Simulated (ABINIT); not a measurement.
# Quasiparticle gap of PtSeS (P3m1) in ABINIT, part 3 of 3

How does a plane-wave GW calculation on PtSeS (P3m1) run from the first input to the gap?

ABINIT 10.8.3; PBEsol and many-body steps on it, plane waves. Known limits of the many-body steps: not at the basis limit; screening head approximate; d states lean on the start; coarse k mesh.

So far. Step 4 (Empty states on the mesh, 3×3×2 mesh, 120 bands): On this mesh the gap is 0.391 eV. Step 5 (Screening, 3×3×2 mesh, 110 bands, screening to 98 eV): Local fields lower ε∞ by 18 %. On a Γ-centred mesh this coarse the value itself is usually too large, while a short band sum pulls it down.

## 6. Self-energy, 3×3×2 mesh, 110 bands, screening to 98 eV

The self-energy is evaluated for the states that the input lists, and the levels follow from it, in one-shot runs by the linearised quasiparticle equation.

This step: G0W0 on PBEsol with spin-orbit coupling, plane waves, norm-conserving pseudopotentials.

run.abi

```
acell 3*1.0 Angstrom
rprim 
  3.682483399834 -0.000000000008 0.000000000000
  -1.841241699910 3.189124173275 0.000000000000
  0.000000000000 0.000000000000 5.426380000000
ntypat 3
znucl 78 34 16
natom 3
typat 1 2 3
xred 
  0.333333333333 0.666666666667 0.008069000000
  -0.000000000000 0.000000000000 0.761670000000
  0.666666666667 0.333333333333 0.230261000000
pp_dirpath "pseudos"
pseudos "Pt.upf, Se.upf, S.upf"
ecut 48
nspinor 2
ngkpt 3 3 2
nshiftk 1
shiftk 0 0 0
kptopt 1
chksymbreak 0
istwfk *1
occopt 1
irdwfk 1
optdriver 4
nband 110
gwcalctyp 0
ecutsigx 48
symsigma 0
nkptgw 2
kptgw 
  0.0000000000 0.0000000000 0.0000000000
  0.3333333333 0.3333333333 0.0000000000
bdgw 
  45 52
  46 51
ecuteps 3.6
irdscr 1
ppmodel 1
indata_prefix "in"
outdata_prefix "out"
tmpdata_prefix "tmp"
```

Launch:

```
$ OMP_NUM_THREADS=1 mpirun -n 8 abinit run.abi > log
```

Numbers of over 12 decimals in the logs are rounded to 6 here.

The log of the run:

```text
.Version 10.8.3 of ABINIT. v10.8.2 released Aug 2026.

 Symmetries : space group P3 m 1 (#156); Bravais hP (primitive hexag.)
[... echo of the input left out ...]
== DATASET  1 ==================================================================
-   mpi_nproc: 8, omp_nthreads: 1 (-1 if OMP is not activated)

--- !DatasetInfo
iteration_state: {dtset: 1, }
dimensions: {natom: 3, nkpt: 6, mband: 110, nsppol: 1, nspinor: 2, nspden: 1, mpw: 6848, }
cutoff_energies: {ecut:  48.0, pawecutdg:  -1.0, }
electrons: {nelect:   4.80000000E+01, charge:   0.00000000E+00, occopt:   1.00000000E+00, tsmear:   1.00000000E-02, }

 SIGMA: Calculation of the GW corrections

 Based on a program developped by R.W. Godby, V. Olevano, G. Onida, and L. Reining.
 Incorporated in ABINIT by V. Olevano, G.-M. Rignanese, and M. Torrent.
.Using double precision arithmetic ; gwpc =  8

[... cell and pseudopotentials left out ...]
--------------------------------------------------------------------------------

 ==== K-mesh for the wavefunctions ====
 Number of points in the irreducible wedge :     6
[... list of points left out ...]
 Together with  6 symmetry operations and time-reversal symmetry
 yields    18 points in the full Brillouin Zone.

 ==== Q-mesh for screening function ====
 Number of points in the irreducible wedge :     6
[... list of points left out ...]
 Together with  6 symmetry operations and time-reversal symmetry
 yields    18 points in the full Brillouin Zone.

 vcoul_init : cutoff-mode = AUXILIARY_FUNCTION
 q-points for optical limit:   1
     1)      0.000010    0.000020    0.000030
 setmesh: FFT mesh size selected  =    40x   40x   64
          total number of points  =       102400

 Number of electrons calculated from density =   48.0000; Expected =   48.0000
 average of density, n =  0.111615
 r_s =    1.2884
 omega_plasma =   32.2268 [eV]

 === KS Band Gaps ===
  >>>> For spin  1
   Minimum direct gap =   1.5859 [eV], located at k-point      :   0.3333  0.3333  0.0000
   Fundamental gap    =   0.3912 [eV], Top of valence bands at :   0.0000  0.0000  0.0000
                                       Bottom of conduction at :   0.3333  0.3333  0.0000
 SIGMA fundamental parameters:
 PLASMON POLE MODEL  1
 number of plane-waves for SigmaX                 6775
 number of plane-waves for SigmaC and W            135
 number of plane-waves for wavefunctions          6775
 number of bands                                   110
 number of independent spin polarizations            1
 number of spinorial components                      2
 number of k-points in IBZ                           6
 number of q-points in IBZ                           6
 number of symmetry operations                       6
 number of k-points in BZ                           18
 number of q-points in BZ                           18
 number of frequencies for dSigma/dE                 9
 frequency step for dSigma/dE [eV]                0.25
 number of omega for Sigma on real axis              0
 max omega for Sigma on real axis  [eV]           0.00
 zcut for avoiding poles [eV]                     0.10

 EPSILON^-1 parameters (SCR file):
 dimension of the eps^-1 matrix on file            135
 dimension of the eps^-1 matrix used               135
 number of plane-waves for wavefunctions          6775
 number of bands                                   110
 number of q-points in IBZ                           6
 number of frequencies                               2
 number of real frequencies                          1
 number of imag frequencies                          1

 matrix elements of self-energy operator (all in [eV])

 Perturbative Calculation

--- !SelfEnergy_ee
iteration_state: {dtset: 1, }
kpoint     : [   0.000,    0.000,    0.000, ]
spin       : 1
KS_gap     :    1.916
QP_gap     :    2.738
Delta_QP_KS:    0.822
data: !SigmaeeData |
     Band     E0 <VxcDFT>   SigX SigC(E0)      Z dSigC/dE  Sig(E)    E-E0       E
       45   6.266 -14.427 -16.217   2.184   0.794  -0.259 -14.114   0.313   6.578
       46   6.266 -14.427 -16.217   2.184   0.794  -0.259 -14.114   0.313   6.578
       47   6.990 -14.180 -15.370   1.699   0.790  -0.266 -13.778   0.401   7.392
       48   6.990 -14.180 -15.370   1.699   0.790  -0.266 -13.778   0.401   7.392
       49   8.906 -16.930 -13.301  -2.093   0.796  -0.256 -15.706   1.223  10.130
       50   8.906 -16.930 -13.301  -2.093   0.796  -0.256 -15.706   1.223  10.130
       51   9.065 -17.136 -13.392  -2.158   0.795  -0.259 -15.876   1.260  10.325
       52   9.065 -17.136 -13.392  -2.158   0.795  -0.259 -15.876   1.260  10.325

--- !SelfEnergy_ee
iteration_state: {dtset: 1, }
kpoint     : [   0.333,    0.333,    0.000, ]
spin       : 1
KS_gap     :    1.586
QP_gap     :    2.154
Delta_QP_KS:    0.568
data: !SigmaeeData |
     Band     E0 <VxcDFT>   SigX SigC(E0)      Z dSigC/dE  Sig(E)    E-E0       E
       46   5.508 -18.244 -21.579   4.119   0.786  -0.272 -17.628   0.617   6.124
       47   5.521 -16.664 -19.794   3.684   0.783  -0.276 -16.230   0.434   5.955
       48   5.796 -18.033 -21.310   4.022   0.784  -0.275 -17.448   0.584   6.380
       49   7.382 -16.612 -12.972  -2.196   0.798  -0.253 -15.459   1.152   8.534
       50   7.481 -17.258 -13.604  -2.113   0.797  -0.254 -16.029   1.229   8.710
       51   7.666 -16.647 -12.958  -2.249   0.798  -0.253 -15.498   1.149   8.815

== END DATASET(S) ==============================================================
================================================================================

 -outvars: echo values of variables after computation  --------
           etotal      0.0000000000E+00
            nband         110
             nkpt           6
          spgroup         156
 [... the other variables as echoed above ...]

 Calculation completed.
```

The job ended after 36 s (8 MPI ranks of Arm Neoverse N1, shared host; peak memory 2.3 GiB).

This step gave:

| Quantity | Value |
| --- | --- |
| G0W0 gap on the points computed | 1.142 eV |
| starting gap on the mesh | 0.3913 eV |
| k of the valence top | 0, 0, 0 |
| k of the conduction bottom | 0.3333, 0.3333, 0 |
| Z at the valence top | 0.79 |
| Z at the conduction bottom | 0.798 |
| least direct G0W0 gap on the computed points | 2.154 eV |

The gap on the mesh goes from 0.39 eV to 1.14 eV, a correction of +0.75 eV.

Limits: finite bands, cutoff and mesh; screening head approximate; d states lean on the start; coarse k mesh. v1 is the top filled band, c1 the lowest empty one. Levels before and after the correction, in eV, zero at the valence-band top of each column:

```csv
,conduction bottom,valence top
Kohn-Sham,0.39,0.00
G0W0,1.14,0.00
```

```csv
,level,energy (eV)
Kohn-Sham,Γ v4-v3,-0.725
Kohn-Sham,Γ v2-v1,0.000
Kohn-Sham,Γ c1-c2,1.916
Kohn-Sham,Γ c3-c4,2.075
Kohn-Sham,(0.333 0.333 0) v3,-1.483
Kohn-Sham,(0.333 0.333 0) v2,-1.469
Kohn-Sham,(0.333 0.333 0) v1,-1.195
Kohn-Sham,(0.333 0.333 0) c1,0.391
Kohn-Sham,(0.333 0.333 0) c2,0.491
Kohn-Sham,(0.333 0.333 0) c3,0.676
G0W0,Γ v4-v3,-0.814
G0W0,Γ v2-v1,0.000
G0W0,Γ c1-c2,2.738
G0W0,Γ c3-c4,2.933
G0W0,(0.333 0.333 0) v3,-1.268
G0W0,(0.333 0.333 0) v2,-1.437
G0W0,(0.333 0.333 0) v1,-1.012
G0W0,(0.333 0.333 0) c1,1.142
G0W0,(0.333 0.333 0) c2,1.318
G0W0,(0.333 0.333 0) c3,1.423
```

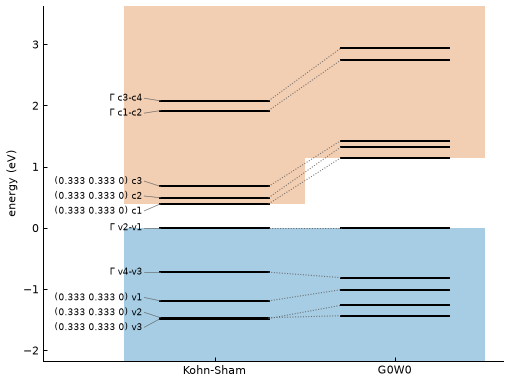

Levels before and after the correction. Shaded: valence and conduction bands.

## 7. Where the time went

Times are wall times on the hardware named with each run, good to a factor of about two.

```csv
step,time,share,memory (GiB)
ground state,7.3 min,44 %,1.1
bands along the symmetry lines,4.7 min,28 %,1.2
empty states on the mesh,2.9 min,17 %,0.73
screening,65 s,7 %,3.2
self-energy,36 s,4 %,2.3
```

## 8. What came out

- PBEsol gap: 0.39 eV, indirect
- G0W0 gap on the mesh: 1.14 eV
- GW settings: 3×3×2 mesh, 110 bands, screening to 98 eV, Godby-Needs plasmon pole
- known limits: not at the basis limit; screening head approximate; d states lean on the start; coarse k mesh

**Reading.** G0W0 moves the gap on the mesh from 0.39 eV to 1.14 eV (+0.75 eV), with Z of 0.79 and 0.80 at the edges. Local fields lower the RPA ε∞ on this mesh from 16.35 to 13.44; a Γ-centred mesh this coarse tends to raise both, most where the direct gap is narrow, while a short band sum lowers them. Only 2 of the mesh's irreducible points were corrected, so a valley elsewhere could overtake. The dearest step here is «ground state». Bands and cutoff are finite, so the gap is not at the basis limit. The miss can reach some tenths of an eV and take either sign; the mesh is an error of its own. In the G0W0 run levels were corrected at 2 k points alone, so a gap called «on the mesh» is the least over those, and an edge elsewhere would be missed. The 3×3×2 mesh is coarse for this cell, which bears on the long-range parts of exchange and screening. The long-wavelength limit of the screening leaves out the non-local commutator, which shifts ε∞. With d states at the gap, one-shot GW leans hard on its start.

[Paths, hosts, dates, memory and timing lines, banners, echoed tables and standing remarks are left out of the program output.]

[Logs are printed without paths, hosts, clocks, repeated set-up lines and the standing remarks that a program may print on its own settings, such as how far it seeks lower states.]

[Runs of the session that timed out or met a known fault of the program may be left out.]

[Hosts, paths, dates, database ids (printed as entryN), source tags and the programs' standing remarks are cut or masked in the printed files.]

[G0W0 gaps are taken among the corrected bands and points alone; a level outside them can change the order at an edge.]

[Where the unnamed code stands beside ABINIT at settings called matched, ABINIT's density can come from a denser mesh and the files from another edition; pairs whose starting gaps differed by over 0.03 eV were left out, so agreement reads better than it is.]
